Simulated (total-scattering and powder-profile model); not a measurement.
# KNi₂S₂ on a powder diffractometer, simulated

KNi₂S₂ (space group I4/mmm, No. 139), a = 3.791 Å and c = 12.829 Å. The scan is simulated, not measured: kinematic lines for Mo Kα₁ and Kα₂ radiation, an instrument's peak width, crystallites of 25 nm, a background and counting noise; each point is the mean of two steps.

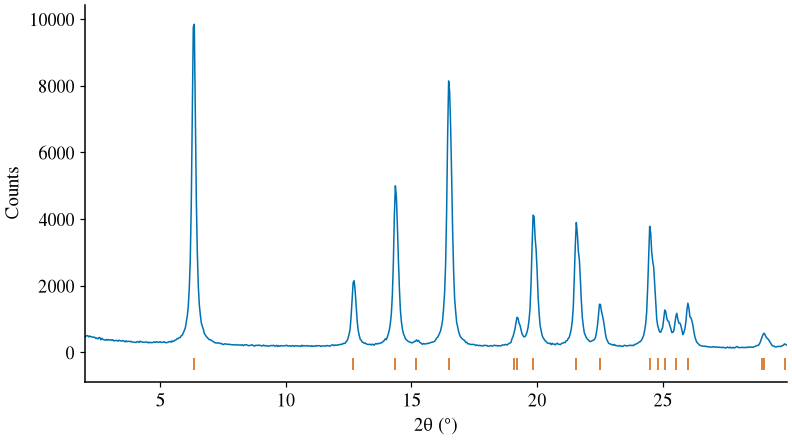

The ticks mark the lines that reach 0.4 % of the strongest; all 13 that reach 3 % of the strongest form maxima of their own. The highest peak, at 6.35°, is (002) with d = 6.415 Å. Kα₂ sets a second peak of half the height beside each line, 0.16° higher for (213) at 26.0°, where a line is 0.17° wide. Between the peaks the scan holds about 180 counts, which scatter by about 9 by chance, so lines under some 0.3 % of the highest peak are lost in noise.
